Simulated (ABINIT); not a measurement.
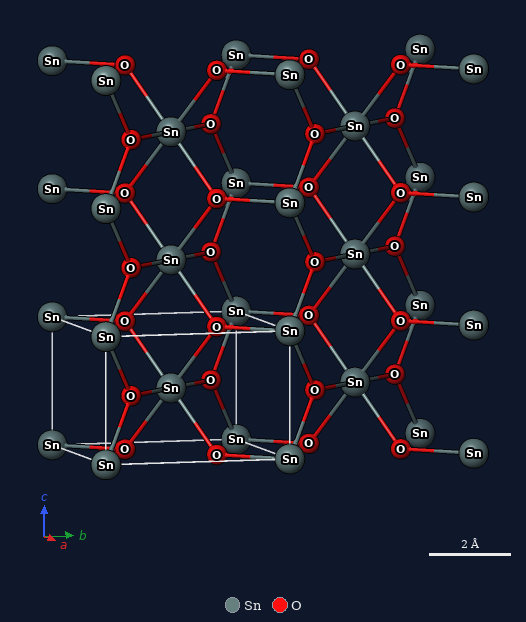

The input geometry (ball-and-stick view of the cell of the calculation, repeated 1 × 2 × 3, seen slightly off an axis). An atom can appear more than once, as a periodic image.

**SnO2: effective mass calculation (part 1 of 3)**

The run: effective mass calculation of SnO2 (P4₂/mnm, 6 atoms in the cell). Method and program: Kohn-Sham DFT of a periodic cell, PBE, PseudoDojo NC SR PBE v0.4.1 standard, no spin polarisation (ABINIT 10.8.3).

The structure derives from an entry of the Crystallography Open Database.

**Input file**
```
# Datasets
ndtset 3

# Pseudopotentials
pp_dirpath "./"
pseudos "Sn.upf, O.upf"

# Structure
acell 8.9535223785 8.9535223785 6.0216122961
rprim
     1.0000000000     0.0000000000     0.0000000000
     0.0000000000     1.0000000000     0.0000000000
     0.0000000000     0.0000000000     1.0000000000
ntypat 2
znucl 50 8
natom 6
typat 1 1 2 2 2 2
xred
            1/2            1/2            1/2
            0.0            0.0            0.0
   0.8071000000   0.1929000000            1/2
   0.6929000000   0.6929000000            0.0
   0.1929000000   0.8071000000            1/2
   0.3071000000   0.3071000000            0.0

# Plane-wave basis
ecut 35.0

# Exchange and correlation
ixc 11

# Bands and occupations
occopt 1

# SCF cycle
nstep 80
diemac 6.0

# Output
iomode 3
prteig 0
prtebands 0

# Dataset 1: ground state
kptopt1 1
ngkpt1 4 4 6
nshiftk1 1
shiftk1 0.0 0.0 0.0
nband1 26
tolvrs1 1.0e-14
prtden1 1
prtwf1 0

# Datasets 2 and 3: the band edges
kptopt2 0
nkpt2 1
kpt2
  0.0 0.0 0.0
istwfk2 1*1
nband2 32
getden2 1
kptopt3 0
nkpt3 1
kpt3
  0.0 0.0 0.0
istwfk3 1*1
nband3 32
getden3 1

# Dataset 2: bands at fixed density
iscf2 -2
nbdbuf2 2
tolwfr2 1.0e-20
nstep2 200

# Dataset 3: effective masses
iscf3 -3
getwfk3 2
rfelfd3 2
rfdir3 1 1 1
nqpt3 1
qpt3 0.0 0.0 0.0
tolwfr3 1.0e-20
nbdbuf3 2
nstep3 200
efmas3 1
efmas_bands3 26 27
efmas_calc_dirs3 1
efmas_n_dirs3 5
efmas_dirs3
  1 0 0
  0 1 0
  0 0 1
  1 1 0
  1 1 1
efmas_ntheta3 60
prtwf3 0
prtden3 0
prtpot3 0
```

Run as:
```bash
abinit run.abi > log 2>&1
```

**Log**
```
.Version 10.8.3 of ABINIT
 DATASET    1 : space group P4_2/m n m (#136); Bravais tP (primitive tetrag.)
================================================================================
 Values of the parameters that define the memory need for DATASET  1.
     intxc =       0    ionmov =       0      iscf =       7    lmnmax =       6
     lnmax =       6     mgfft =      48  mpssoang =       3    mqgrid =    3001
     natom =       6  nloc_mem =       1    nspden =       1   nspinor =       1
    nsppol =       1      nsym =      16    n1xccc =    2501    ntypat =       2
    occopt =       1   xclevel =       2
       mpw =        4789          nfft =       82944          nkpt =          24
================================================================================
================================================================================

 DATASET    2 : space group P4_2/m n m (#136); Bravais tP (primitive tetrag.)
================================================================================
 Values of the parameters that define the memory need for DATASET  2.
     intxc =       0    ionmov =       0      iscf =      -2    lmnmax =       6
     lnmax =       6     mgfft =      48  mpssoang =       3    mqgrid =    3001
     natom =       6  nloc_mem =       1    nspden =       1   nspinor =       1
    nsppol =       1      nsym =      16    n1xccc =    2501    ntypat =       2
    occopt =       1   xclevel =       2
       mpw =        4749          nfft =       82944          nkpt =           1
================================================================================
================================================================================

 DATASET    3 : space group P4_2/m n m (#136); Bravais tP (primitive tetrag.)
================================================================================
 Values of the parameters that define the memory need for DATASET  3 (RF).
     intxc =       0      iscf =      -3    lmnmax =      18     lnmax =       6
     mgfft =      48  mpssoang =       3    mqgrid =    3001     natom =       6
  nloc_mem =       1    nspden =       1   nspinor =       1    nsppol =       1
      nsym =      16    n1xccc =    2501    ntypat =       2    occopt =       1
   xclevel =       2
      nfft =       82944          nkpt =           1
================================================================================
================================================================================

--------------------------------------------------------------------------------
------------- Echo of variables that govern the present computation ------------
--------------------------------------------------------------------------------
 -outvars: echo values of preprocessed input variables --------
            acell      8.9535223785E+00  8.9535223785E+00  6.0216122961E+00 Bohr
              amu      1.18710000E+02  1.59994000E+01
           diemac      6.00000000E+00
             ecut      3.50000000E+01 Hartree
           getden1          0
           getden2          1
           getden3          1
           getwfk1          0
           getwfk2          0
           getwfk3          2
             iscf1          7
             iscf2         -2
             iscf3         -3
              ixc          11
           jdtset        1    2    3
           kptopt1          1
           kptopt2          0
           kptopt3          0
         kptrlatt        4    0    0      0    4    0      0    0    6
          kptrlen1     3.58140895E+01
          kptrlen2     3.00000000E+01
          kptrlen3     3.00000000E+01
            natom           6
            nband1         26
            nband2         32
            nband3         32
           nbdbuf1          0
           nbdbuf2          2
           nbdbuf3          2
           ndtset           3
            ngfft          48      48      36
             nkpt1         24
             nkpt2          1
             nkpt3          1
             nqpt1          0
             nqpt2          0
             nqpt3          1
            nstep1         80
            nstep2        200
            nstep3        200
             nsym          16
           ntypat           2
        optdriver1          0
        optdriver2          0
        optdriver3          1
           prtden1          1
           prtden2          1
           prtden3          0
        prtebands           0
           prteig           0
            prtwf1          0
            prtwf2          1
            prtwf3          0
           rfelfd1          0
           rfelfd2          0
           rfelfd3          2
           shiftk1     0.00000000E+00  0.00000000E+00  0.00000000E+00
           shiftk2     5.00000000E-01  5.00000000E-01  5.00000000E-01
           shiftk3     5.00000000E-01  5.00000000E-01  5.00000000E-01
          spgroup         136
           tolvrs1     1.00000000E-14
           tolvrs2     0.00000000E+00
           tolvrs3     0.00000000E+00
           tolwfr1     0.00000000E+00
           tolwfr2     1.00000000E-20
           tolwfr3     1.00000000E-20
            typat      1  1  2  2  2  2
           useylm1          0
           useylm2          0
           useylm3          1
           xangst      2.3689999984E+00  2.3689999984E+00  1.5932499989E+00
                       0.0000000000E+00  0.0000000000E+00  0.0000000000E+00
                       3.8240397974E+00  9.1396019938E-01  1.5932499989E+00
                       3.2829601978E+00  3.2829601978E+00  0.0000000000E+00
                       9.1396019938E-01  3.8240397974E+00  1.5932499989E+00
                       1.4550397990E+00  1.4550397990E+00  0.0000000000E+00
            xcart      4.4767611893E+00  4.4767611893E+00  3.0108061481E+00
                       0.0000000000E+00  0.0000000000E+00  0.0000000000E+00
                       7.2263879117E+00  1.7271344668E+00  3.0108061481E+00
                       6.2038956561E+00  6.2038956561E+00  0.0000000000E+00
                       1.7271344668E+00  7.2263879117E+00  3.0108061481E+00
                       2.7496267224E+00  2.7496267224E+00  0.0000000000E+00
             xred      5.0000000000E-01  5.0000000000E-01  5.0000000000E-01
                       0.0000000000E+00  0.0000000000E+00  0.0000000000E+00
                       8.0710000000E-01  1.9290000000E-01  5.0000000000E-01
                       6.9290000000E-01  6.9290000000E-01  0.0000000000E+00
                       1.9290000000E-01  8.0710000000E-01  5.0000000000E-01
                       3.0710000000E-01  3.0710000000E-01  0.0000000000E+00
            znucl       50.00000    8.00000

================================================================================

 chkinp: Checking input parameters for consistency, jdtset=   1.

 chkinp: Checking input parameters for consistency, jdtset=   2.

 chkinp: Checking input parameters for consistency, jdtset=   3.

================================================================================
== DATASET  1 ==================================================================

--- !DatasetInfo
iteration_state: {dtset: 1, }
dimensions: {natom: 6, nkpt: 24, mband: 26, nsppol: 1, nspinor: 1, nspden: 1, mpw: 4789, }
cutoff_energies: {ecut:  35.0, pawecutdg:  -1.0, }
electrons: {nelect:   5.20000000E+01, charge:   0.00000000E+00, occopt:   1.00000000E+00, tsmear:   1.00000000E-02, }
meta: {optdriver: 0, ionmov: 0, optcell: 0, iscf: 7, paral_kgb: 0, }
...

 Exchange-correlation functional for the present dataset will be:
  GGA: Perdew-Burke-Ernzerhof functional - ixc=11
  J.P.Perdew, K.Burke, M.Ernzerhof, PRL 77, 3865 (1996)

 Real(R)+Recip(G) space primitive vectors, cartesian coordinates (Bohr,Bohr^-1):
 R(1)=  8.9535224  0.0000000  0.0000000  G(1)=  0.1116879  0.0000000  0.0000000
 R(2)=  0.0000000  8.9535224  0.0000000  G(2)=  0.0000000  0.1116879  0.0000000
 R(3)=  0.0000000  0.0000000  6.0216123  G(3)=  0.0000000  0.0000000  0.1660685
 Unit cell volume ucvol=  4.8272594E+02 bohr^3
 Angles (23,13,12)=  9.00000000E+01  9.00000000E+01  9.00000000E+01 degrees

 getcut: wavevector=  0.0000  0.0000  0.0000  ngfft=  48  48  36
         ecut(hartree)=     35.000   => boxcut(ratio)=   2.01302

--- Pseudopotential description ------------------------------------------------
- pspini: atom type   1  psp file is ./Sn.upf
  50.00000  14.00000  171031                  znucl, zion, pspdat
12 -101130 2 -1 1628                          pspcod,pspxc,lmax,lloc,mmax
     nproj     2     2     2

- pspini: atom type   2  psp file is ./O.upf
   8.00000   6.00000  171031                  znucl, zion, pspdat
12 -101130 2 -1 936                           pspcod,pspxc,lmax,lloc,mmax
     nproj     2     2     1

   4.68435495E+03                                ecore*ucvol(ha*bohr**3)
--------------------------------------------------------------------------------

================================================================================

--- !BeginCycle
iteration_state: {dtset: 1, }
solver: {iscf: 7, nstep: 80, nline: 4, wfoptalg: 0, }
tolerances: {tolvrs: 1.00E-14, }
...

     iter   Etot(hartree)      deltaE(h)  residm     vres2
 ETOT  1  -222.21613886343    -2.222E+02 3.208E-01 4.687E+02
 ETOT  2  -223.69444822755    -1.478E+00 4.520E-02 1.754E+02
 ETOT  3  -223.77349026041    -7.904E-02 8.462E-03 2.988E+01
 ETOT  4  -223.78575136742    -1.226E-02 4.856E-03 1.189E+00
 ETOT  5  -223.78627937877    -5.280E-04 2.878E-03 1.474E-02
 ETOT  6  -223.78634317381    -6.380E-05 5.009E-04 8.885E-04
 ETOT  7  -223.78636419313    -2.102E-05 3.766E-04 3.993E-05
 ETOT  8  -223.78637176261    -7.569E-06 6.687E-05 9.885E-05
 ETOT  9  -223.78637459632    -2.834E-06 5.158E-05 3.803E-07
 ETOT 10  -223.78637563813    -1.042E-06 9.270E-06 9.909E-09
 ETOT 11  -223.78637602518    -3.870E-07 7.141E-06 1.196E-08
 ETOT 12  -223.78637616956    -1.444E-07 1.299E-06 2.778E-10
 ETOT 13  -223.78637622342    -5.386E-08 9.970E-07 5.412E-11
 ETOT 14  -223.78637624355    -2.014E-08 1.828E-07 2.412E-11
 ETOT 15  -223.78637625109    -7.536E-09 1.401E-07 2.551E-11
 ETOT 16  -223.78637625392    -2.827E-09 2.581E-08 5.504E-12
 ETOT 17  -223.78637625498    -1.059E-09 1.978E-08 2.847E-12
 ETOT 18  -223.78637625537    -3.985E-10 3.655E-09 4.282E-12
 ETOT 19  -223.78637625552    -1.461E-10 2.801E-09 2.146E-12
 ETOT 20  -223.78637625557    -5.133E-11 5.187E-10 6.087E-12
 ETOT 21  -223.78637625560    -2.632E-11 3.977E-10 1.787E-11
 ETOT 22  -223.78637625561    -8.072E-12 7.375E-11 2.274E-13
 ETOT 23  -223.78637625561    -5.770E-12 5.657E-11 8.566E-14
 ETOT 24  -223.78637625561    -2.643E-12 1.050E-11 7.662E-14
 ETOT 25  -223.78637625561     2.842E-12 8.058E-12 1.174E-13
 ETOT 26  -223.78637625561     3.979E-12 1.496E-12 6.042E-15

 At SCF step   26       vres2   =  6.04E-15 < tolvrs=  1.00E-14 =>converged.

 Cartesian components of stress tensor (hartree/bohr^3)
  sigma(1 1)= -3.28340380E-04  sigma(3 2)=  0.00000000E+00
  sigma(2 2)= -3.28340380E-04  sigma(3 1)=  0.00000000E+00
  sigma(3 3)= -4.53163594E-04  sigma(2 1)=  0.00000000E+00

--- !ResultsGS
iteration_state: {dtset: 1, }
comment   : Summary of ground state results
lattice_vectors:
- [  8.9535224,   0.0000000,   0.0000000, ]
- [  0.0000000,   8.9535224,   0.0000000, ]
- [  0.0000000,   0.0000000,   6.0216123, ]
lattice_lengths: [   8.95352,    8.95352,    6.02161, ]
lattice_angles: [ 90.000,  90.000,  90.000, ] # degrees, (23, 13, 12)
lattice_volume:   4.8272594E+02
convergence: {deltae:  3.979E-12, res2:  6.042E-15, residm:  1.496E-12, diffor: null, }
etotal    :  -2.23786376E+02
entropy   :   0.00000000E+00
fermie    :   1.73033959E-01
cartesian_stress_tensor: # hartree/bohr^3
- [ -3.28340380E-04,   0.00000000E+00,   0.00000000E+00, ]
- [  0.00000000E+00,  -3.28340380E-04,   0.00000000E+00, ]
- [  0.00000000E+00,   0.00000000E+00,  -4.53163594E-04, ]
pressure_GPa:   1.0884E+01
xred      :
- [  5.0000E-01,   5.0000E-01,   5.0000E-01, Sn]
- [  0.0000E+00,   0.0000E+00,   0.0000E+00, Sn]
- [  8.0710E-01,   1.9290E-01,   5.0000E-01,  O]
- [  6.9290E-01,   6.9290E-01,   0.0000E+00,  O]
- [  1.9290E-01,   8.0710E-01,   5.0000E-01,  O]
- [  3.0710E-01,   3.0710E-01,   0.0000E+00,  O]
cartesian_forces: # hartree/bohr
- [ -0.00000000E+00,   1.44560290E-19,  -0.00000000E+00, ]
- [ -0.00000000E+00,   1.44560290E-19,  -0.00000000E+00, ]
- [ -3.87740216E-03,   3.87740216E-03,  -0.00000000E+00, ]
- [  3.87740216E-03,   3.87740216E-03,  -0.00000000E+00, ]
- [  3.87740216E-03,  -3.87740216E-03,  -0.00000000E+00, ]
- [ -3.87740216E-03,  -3.87740216E-03,  -0.00000000E+00, ]
force_length_stats: {min:   1.44560290E-19, max:   5.48347472E-03, mean:   3.65564981E-03, }
...

 Integrated electronic density in atomic spheres:
 ------------------------------------------------
 Atom  Sphere_radius  Integrated_density
    1        2.00000         10.46857569
    2        2.00000         10.46857569
    3        2.00000          6.31488637
    4        2.00000          6.31488637
    5        2.00000          6.31488637
    6        2.00000          6.31488637
================================================================================

 ----iterations are completed or convergence reached----

 Mean square residual over all n,k,spin=   23.980E-16; max=  14.963E-13
 reduced coordinates (array xred) for    6 atoms
       0.500000000000      0.500000000000      0.500000000000
       0.000000000000      0.000000000000      0.000000000000
       0.807100000000      0.192900000000      0.500000000000
       0.692900000000      0.692900000000      0.000000000000
       0.192900000000      0.807100000000      0.500000000000
       0.307100000000      0.307100000000      0.000000000000
 rms dE/dt=  2.3144E-02; max dE/dt=  3.4716E-02; dE/dt below (all hartree)
    1       0.000000000000      0.000000000000      0.000000000000
    2       0.000000000000      0.000000000000      0.000000000000
    3       0.034716407005     -0.034716407005      0.000000000000
    4      -0.034716407005     -0.034716407005      0.000000000000
    5      -0.034716407005      0.034716407005      0.000000000000
    6       0.034716407005      0.034716407005      0.000000000000

 cartesian coordinates (angstrom) at end:
    1      2.36899999839896     2.36899999839896     1.59324999891382
    2      0.00000000000000     0.00000000000000     0.00000000000000
    3      3.82403979741559     0.91396019938232     1.59324999891382
    4      3.28296019778127     3.28296019778127     0.00000000000000
    5      0.91396019938232     3.82403979741559     1.59324999891382
    6      1.45503979901664     1.45503979901664     0.00000000000000

 cartesian forces (hartree/bohr) at end:
    1     -0.00000000000000     0.00000000000000    -0.00000000000000
    2     -0.00000000000000     0.00000000000000    -0.00000000000000
    3     -0.00387740215939     0.00387740215939    -0.00000000000000
    4      0.00387740215939     0.00387740215939    -0.00000000000000
    5      0.00387740215939    -0.00387740215939    -0.00000000000000
    6     -0.00387740215939    -0.00387740215939    -0.00000000000000
 frms,max,avg= 2.5849348E-03 3.8774022E-03   0.000E+00  0.000E+00  0.000E+00 h/b

 cartesian forces (eV/Angstrom) at end:
    1     -0.00000000000000     0.00000000000000    -0.00000000000000
    2     -0.00000000000000     0.00000000000000    -0.00000000000000
    3     -0.19938403560802     0.19938403560802    -0.00000000000000
    4      0.19938403560802     0.19938403560802    -0.00000000000000
    5      0.19938403560802    -0.19938403560802    -0.00000000000000
    6     -0.19938403560802    -0.19938403560802    -0.00000000000000
 frms,max,avg= 1.3292269E-01 1.9938404E-01   0.000E+00  0.000E+00  0.000E+00 e/A
 length scales=  8.953522378500  8.953522378500  6.021612296100 bohr
              =  4.737999996798  4.737999996798  3.186499997828 angstroms
 Fermi (or HOMO) energy (hartree) =   0.17303   Average Vxc (hartree)=  -0.42096
 Eigenvalues (hartree) for nkpt=  24  k points:
 kpt#   1, nband= 26, wtk=  0.01042, kpt=  0.0000  0.0000  0.0000 (reduced coord)
  -0.60450   -0.57726   -0.56658   -0.56579   -0.56579   -0.56203   -0.56086   -0.55766
  -0.55732   -0.55732   -0.52188   -0.45352   -0.45352   -0.38864   -0.12495    0.02403
   0.02403    0.02733    0.05935    0.09830    0.10092    0.12714    0.12714    0.14563
   0.14563    0.17303
 prteigrs : prtvol=0 or 1, do not print more k-points.
```
